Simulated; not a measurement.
# The cluster CrCl3 (doublet): one molecule under many settings, part 2 of 2

Gaussian basis; the settings change from run to run. The steps go on from the part before.

**8. PBE/6-31G**

Set apart from the defaults: D4 dispersion.

File in.yaml:

```yaml
crystal:
  periodic: [false, false, false]
  atoms:
    - {symbol: Cr, position_ang: [-0.000092, -0.000081, 0.000189]}
    - {symbol: Cl, position_ang: [-1.134821, -1.720877, 0.500385]}
    - {symbol: Cl, position_ang: [2.118575, -0.068102, 0.073961]}
    - {symbol: Cl, position_ang: [-0.983672, 1.789069, -0.574545]}
basis:
  gaussian: {orbitals: 6-31G}
magnetization: {spin_polarized: true, initial_magnetization: 1}
hamiltonian: {xc: {name: PBE}, dispersion: d4}
```

The run is started by

```
dft run in.yaml --threads 2 --pin off --events-out ev --progress --plain --max-ram 4352MiB
```

What it wrote, cut to the lines that bear on the results:

```text
Functional definition: PBE
  name "PBE"
  cite "Perdew, Burke & Ernzerhof, Phys. Rev. Lett. 77, 3865 (1996) doi:10.1103/PhysRevLett.77.3865"
  parent pbe
[...]
706 factors; integrals over basis functions are off by at most 3.3e-4 eV
[...]
mean field -65966.05149761 eV, -2424.2076791414 hartree, gradient 8.9e-6 eV, S^2 1.756431; 12 other end points of the search recorded, 0 dependent functions left out
reference -65966.05155639 eV, -2424.2076813016 hartree; 38, 37 occupied and 30, 31 virtual orbitals, 706 factors
Total energy: -65966.21046659 eV, -2424.2135211436 hartree
```

Wall time 16 s (2 threads of Intel Xeon 6975P-C, shared host).

⟨S²⟩ 1.756. The spin excess of 1.01 shows a contaminated determinant.

**9. wB97M-V/def2-SVP**

Options: atoms shaken by 0.03 Å, the search for lower states set to light.

File in.yaml:

```yaml
crystal:
  periodic: [false, false, false]
  atoms:
    - {symbol: Cr, position_ang: [0.011412, -0.011383, -0.042353]}
    - {symbol: Cl, position_ang: [-1.169973, -1.678968, 0.540833]}
    - {symbol: Cl, position_ang: [2.122233, -0.041950, 0.046921]}
    - {symbol: Cl, position_ang: [-0.986446, 1.746478, -0.637205]}
basis:
  gaussian: {orbitals: def2-SVP}
magnetization: {spin_polarized: true, initial_magnetization: 1}
hamiltonian: {xc: {name: wB97M-V}}
scf: {lower_state_search: light}
output: {forces: true}
```

Same command.

What it wrote:

```text
Functional definition: wB97M-V
  name "wB97M-V"
  cite "Mardirossian & Head-Gordon, J. Chem. Phys. 144, 214110 (2016) doi:10.1063/1.4952647"
  cite "Becke, J. Chem. Phys. 107, 8554 (1997) doi:10.1063/1.475007"
  cite "Vydrov & Van Voorhis, J. Chem. Phys. 133, 244103 (2010) doi:10.1063/1.3521275"
  # Of w^i u^j: cxij and so on, Table III.
  parameter omega = 0.3/bohr
  parameter cx = 0.15
  parameter cx01 = 1.007
  parameter cx10 = 0.259
  parameter css00 = 0.443
  parameter css04 = -1.437
  parameter css10 = -4.535
  parameter css20 = -3.390
  parameter css43 = 4.278
  parameter cos00 = 1.000
  parameter cos10 = 1.358
  parameter cos20 = 2.924
  parameter cos21 = -8.812
  parameter cos60 = -1.390
  parameter cos61 = 9.142
  parameter b = 6.0
  parameter c = 0.01
  gx(w, u) = 1 - cx + cx01*u + cx10*w
  gss(w, u) = css00 + css04*u^4 + css10*w + css20*w^2 + css43*w^4*u^3
  gos(w, u) = cos00 + cos10*w + (cos20 + cos21*u)*w^2 + (cos60 + cos61*u)*w^6
  exchange = spin_sum(e_x_unif_sr(omega)*gx(b97_w, b97_u_x)) + cx*exact_x_sr(omega) + exact_x_lr(omega)
  correlation = spin_sum(e_c_pw_mod_same_spin*gss(b97_w, b97_u_same))
      + integral(e_c_pw_mod_opposite_spin*gos(b97_w_opposite, b97_u_opposite)) + vv10(b, c)
832 factors; integrals over basis functions are off by at most 3.6e-4 eV
153 factors; integrals over basis functions are off by at most 8.1e-5 eV
mean field evaluation 1: about -65971.2444 eV, gradient 9.3e0 eV
mean field evaluation 2: about -65971.7219 eV, gradient 6.5e0 eV
mean field evaluation 4: about -65972.0109 eV, gradient 1.2e0 eV
mean field evaluation 8: about -65972.1811 eV, gradient 4.2e-1 eV
mean field evaluation 16: about -65972.3676 eV, gradient 1.5e0 eV
mean field evaluation 32: about -65972.8068 eV, gradient 4.8e-4 eV
mean field evaluation 64: about -65972.7910 eV, gradient 5.6e-1 eV
mean field -65972.80683253 eV, -2424.4559331209 hartree, gradient 2.7e-8 eV, S^2 1.759912; 8 other end points of the search recorded, 0 dependent functions left out
the calculation of the forces begins
reference -65972.80693037 eV, -2424.4559367163 hartree; 38, 37 occupied and 47, 48 virtual orbitals, 832 factors
Total energy: -65972.80693037 eV, -2424.4559367163 hartree
Atom 0 at     0.011412    -0.011383    -0.042353 Å, force    -0.157691    -0.170813     0.049765 eV/Å
Atom 1 at    -1.169973    -1.678968     0.540833 Å, force     0.158162     0.131990    -0.042660 eV/Å
Atom 2 at     2.122233    -0.041950     0.046921 Å, force     0.001671    -0.023449     0.011636 eV/Å
Atom 3 at    -0.986446     1.746478    -0.637205 Å, force    -0.002143     0.062272    -0.018742 eV/Å
Dipole moment:     0.014018     0.002924    -0.027370 e Å
```

Run time: 73 s. Hardware: 2 threads of Intel Xeon 6975P-C, shared host; peak memory 0.57 GiB.

Largest force 0.238 eV/Å, dipole 0.15 D, ⟨S²⟩ 1.760. The spin excess of 1.01 shows a contaminated determinant.

**10. CCSD/STO-3G**

Set apart from the defaults: charge +1, multiplicity 1, correlated electrons set to all, high accuracy.

File in.yaml:

```yaml
crystal:
  periodic: [false, false, false]
  atoms:
    - {symbol: Cr, position_ang: [-0.000092, -0.000081, 0.000189]}
    - {symbol: Cl, position_ang: [-1.134821, -1.720877, 0.500385]}
    - {symbol: Cl, position_ang: [2.118575, -0.068102, 0.073961]}
    - {symbol: Cl, position_ang: [-0.983672, 1.789069, -0.574545]}
basis:
  gaussian: {orbitals: STO-3G}
total_charge: 1
hamiltonian: {xc: {name: HF}}
correlation: {method: ccsd, electrons: all}
accuracy: high
scf: {omitted_lower_state_checks: [starts]}
```

Launched as before.

What it wrote, cut to the lines that bear on the results:

```text
Functional definition: HF
  name "HF"
  cite "Fock, Z. Phys. 61, 126 (1930) doi:10.1007/BF01340294"
  parent pbe
[...]
962 factors; integrals over basis functions are off by at most 2.7e-9 eV
[...]
mean field -65196.44998025 eV, -2395.9253450330 hartree, gradient 3.0e-8 eV, S^2 0.000000; 0 other end points of the search recorded, 0 dependent functions left out; unrestricted orbitals would lower it
reference -65196.44998025 eV, -2395.9253450330 hartree; 37, 37 occupied and 8, 8 virtual orbitals, 962 factors
second order -7.17117673 eV of doubles, -0.00000000 eV of singles
cycle   1  -5.09233008 eV  change     2.1e0 eV  update   3.8e-1
[...]
cycle  40  -6.79562363 eV  change   7.8e-10 eV  update   2.1e-9
WARN: the results are in doubt because among natural orbitals full CI differs from the method by -0.614 eV
Total energy: -65203.24560388 eV, -2396.1750795954 hartree
In doubt: among natural orbitals full CI differs from the method by -0.614 eV
Checks for a lower state left out: starts
```

Run time: 2.4 s. Hardware: 2 threads of Intel Xeon 6975P-C, shared host.

T1 0.026. The log holds a warning on this run.

**11. LC-wPBE/pcseg-2**

Set apart from the defaults: atoms shaken by 0.15 Å.

File in.yaml:

```yaml
crystal:
  periodic: [false, false, false]
  atoms:
    - {symbol: Cr, position_ang: [-0.312557, -0.186724, 0.142512]}
    - {symbol: Cl, position_ang: [-1.053211, -1.599643, 0.487148]}
    - {symbol: Cl, position_ang: [2.041255, -0.055738, 0.305600]}
    - {symbol: Cl, position_ang: [-1.023392, 1.819811, -0.778945]}
basis:
  gaussian: {orbitals: pcseg-2}
magnetization: {spin_polarized: true, initial_magnetization: 1}
hamiltonian: {xc: {name: LC-wPBE}}
scf: {omitted_lower_state_checks: [starts]}
```

Same command.

What it wrote, cut to the lines that bear on the results:

```text
Functional definition: LC-wPBE
  name "LC-wPBE"
  cite "Vydrov & Scuseria, J. Chem. Phys. 125, 234109 (2006) doi:10.1063/1.2409292"
  cite "Heyd & Scuseria, J. Chem. Phys. 120, 7274 (2004) doi:10.1063/1.1668634"
  cite "Ernzerhof & Perdew, J. Chem. Phys. 109, 3313 (1998) doi:10.1063/1.476928"
  cite "Perdew, Burke & Ernzerhof, Phys. Rev. Lett. 77, 3865 (1996) doi:10.1103/PhysRevLett.77.3865"
  parent pbe
[...]
1244 factors; their error is unknown
213 factors; integrals over basis functions are off by at most 9.0e-5 eV
[...]
mean field -65974.76358435 eV, -2424.5278424240 hartree, gradient 7.1e-6 eV, S^2 1.751010; 0 other end points of the search recorded, 0 dependent functions left out
reference -65974.76358436 eV, -2424.5278424243 hartree; 38, 37 occupied and 120, 121 virtual orbitals, 1244 factors
Total energy: -65974.76358436 eV, -2424.5278424243 hartree
Checks for a lower state left out: starts
```

Wall time 12 s (2 threads of Intel Xeon 6975P-C, shared host).

⟨S²⟩ 1.751. The spin excess of 1.00 shows a contaminated determinant.

**12. RPA/cc-pVTZ**

File in.yaml:

```yaml
crystal:
  periodic: [false, false, false]
  atoms:
    - {symbol: Cr, position_ang: [-0.000092, -0.000081, 0.000189]}
    - {symbol: Cl, position_ang: [-1.134821, -1.720877, 0.500385]}
    - {symbol: Cl, position_ang: [2.118575, -0.068102, 0.073961]}
    - {symbol: Cl, position_ang: [-0.983672, 1.789069, -0.574545]}
basis:
  gaussian: {orbitals: cc-pVTZ}
magnetization: {spin_polarized: true, initial_magnetization: 1}
hamiltonian: {xc: {name: HF}}
correlation: {method: rpa}
scf: {omitted_lower_state_checks: [starts]}
```

Same command.

What it wrote:

```text
Functional definition: HF
  name "HF"
  cite "Fock, Z. Phys. 61, 126 (1930) doi:10.1007/BF01340294"
  parent pbe
  exchange = exact_x
  correlation = 0
these checks for a lower state are left out or cut short: starts
1156 factors; integrals over basis functions are off by at most 5.0e-4 eV
mean field evaluation 1: about -65898.4762 eV, gradient 3.3e1 eV
mean field evaluation 2: about -65898.5503 eV, gradient 3.3e1 eV
mean field evaluation 4: about -65903.5360 eV, gradient 5.3e0 eV
mean field evaluation 8: about -65904.1269 eV, gradient 1.3e0 eV
mean field evaluation 16: about -65905.5855 eV, gradient 2.0e0 eV
mean field -65905.60883749 eV, -2421.9864523515 hartree, gradient 5.7e-6 eV, S^2 1.764982; 0 other end points of the search recorded, 0 dependent functions left out
20 core orbitals not correlated: weight in the atoms' cores, before any rotation towards them, 1.000 or more for the frozen orbitals, at most 0.000 for the correlated occupied ones
reference -65905.60883749 eV, -2421.9864523515 hartree; 18, 17 occupied and 132, 133 virtual orbitals, 1156 factors
Total energy: -65937.58835980 eV, -2423.1616781199 hartree
Checks for a lower state left out: starts
```

It took 13 s on 2 threads of Intel Xeon 6975P-C, shared host; peak memory 0.74 GiB.

⟨S²⟩ 1.765. The spin excess of 1.01 shows a contaminated determinant.

**13. wB97X-V/cc-pVTZ**

This run has charge +1, multiplicity 1, atoms shaken by 0.03 Å, the search for lower states set to off.

File in.yaml:

```yaml
crystal:
  periodic: [false, false, false]
  atoms:
    - {symbol: Cr, position_ang: [0.008471, -0.020917, -0.009375]}
    - {symbol: Cl, position_ang: [-1.151523, -1.695650, 0.522686]}
    - {symbol: Cl, position_ang: [2.103604, -0.113719, 0.056937]}
    - {symbol: Cl, position_ang: [-0.964027, 1.818110, -0.572032]}
basis:
  gaussian: {orbitals: cc-pVTZ}
total_charge: 1
hamiltonian: {xc: {name: wB97X-V}}
scf: {lower_state_search: off}
output: {forces: true}
```

Launched as before.

What it wrote, cut to the lines that bear on the results:

```text
Functional definition: wB97X-V
  name "wB97X-V"
  cite "Mardirossian & Head-Gordon, Phys. Chem. Chem. Phys. 16, 9904 (2014) doi:10.1039/C3CP54374A"
  cite "Becke, J. Chem. Phys. 107, 8554 (1997) doi:10.1063/1.475007"
  cite "Vydrov & Van Voorhis, J. Chem. Phys. 133, 244103 (2010) doi:10.1063/1.3521275"
[...]
      + integral(e_c_pw_opposite_spin*poly(b97_u_opposite, cos0, cos1)) + vv10(b, c)
[...]
1419 factors; their error is unknown
201 factors; integrals over basis functions are off by at most 2.0e-5 eV
[...]
mean field -65974.44950120 eV, -2424.5163000811 hartree, gradient 6.2e-6 eV, S^2 0.000000; 0 other end points of the search recorded, 0 dependent functions left out
[...]
reference -65974.44949910 eV, -2424.5163000039 hartree; 37, 37 occupied and 133, 133 virtual orbitals, 1419 factors
Total energy: -65974.44949910 eV, -2424.5163000039 hartree
Atom 0 at     0.008471    -0.020917    -0.009375 Å, force    -0.420083     0.605021    -0.122820 eV/Å
Atom 1 at    -1.151523    -1.695650     0.522686 Å, force     1.188697     1.685955    -0.537533 eV/Å
Atom 2 at     2.103604    -0.113719     0.056937 Å, force    -2.020618     0.073986    -0.061066 eV/Å
Atom 3 at    -0.964027     1.818110    -0.572032 Å, force     1.252004    -2.364962     0.721419 eV/Å
Dipole moment:     0.038791    -0.058396     0.008468 e Å
Checks for a lower state left out: stability, starts, cluster_reference, orbital_swaps, neighbouring_geometries, increment
```

It took 8 s on 2 threads of Intel Xeon 6975P-C, shared host; peak memory 0.62 GiB.

Largest force 2.771 eV/Å.

**14. All runs side by side**

| level | charge | multiplicity | geometry | functions | energy (eV) | time |
| --- | --- | --- | --- | --- | --- | --- |
| wB97M-V/def2-mTZVP | 0 | 2 | relaxed | 99 | -65989.358 | 87 s |
| MP2/cc-pVDZ | 1 | 1 | relaxed | 97 | -65914.618 | 11 s |
| BHLYP/def2-mTZVP | 0 | 2 | relaxed | 99 | -65990.990 | 48 s |
| B3LYP/def2-SVPD | 0 | 4 | relaxed | 115 | -66226.134 | 7 s |
| revPBE0/pcseg-2 | -1 | 1 | scaled, point charge | 158 | -65989.773 | 23 s |
| SVWN5/def2-mTZVPP | 0 | 2 | shaken | 114 | -65809.189 | 9.5 s |
| PBE/6-31G | 0 | 2 | relaxed | 68 | -65966.210 | 16 s |
| wB97M-V/def2-SVP | 0 | 2 | shaken | 85 | -65972.807 | 73 s |
| CCSD/STO-3G | 1 | 1 | relaxed | 45 | -65203.246 | 2.4 s |
| LC-wPBE/pcseg-2 | 0 | 2 | shaken | 158 | -65974.764 | 12 s |
| RPA/cc-pVTZ | 0 | 2 | relaxed | 170 | -65937.588 | 13 s |
| wB97X-V/cc-pVTZ | 1 | 1 | shaken | 170 | -65974.449 | 8 s |

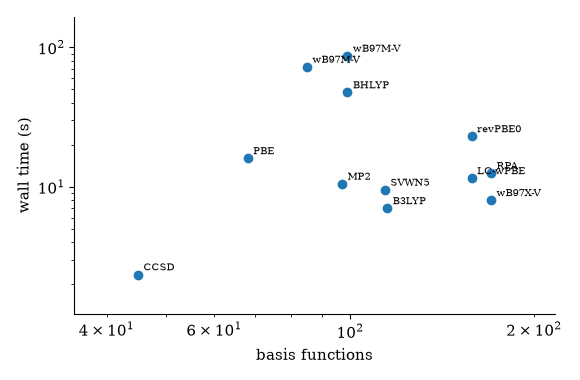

Wall time against the number of basis functions (shared host).

**15. Results**

The summary covers parts 1 to 2.

```
                                         quantity                     value
                                             runs                        12
                                         quickest        CCSD/STO-3G, 2.4 s
                                          slowest  wB97M-V/def2-mTZVP, 87 s
spread of total energies, same state and geometry                   53.4 eV
                  dipole, same state and geometry            0.00 to 0.09 D
```

Run time spans a factor of 37, from CCSD/STO-3G to wB97M-V/def2-mTZVP. The jobs differ in tasks and options as well as level. Total energies at one charge and spin differ by 53 eV between levels, so only differences within one level mean anything. At the r2SCAN-D4/def2-SVP geometry and in the same state, runs without warnings or point charges leave forces up to 0.26 eV/Å (BHLYP/def2-mTZVP), against 18.4 eV/Å where the atoms were moved.
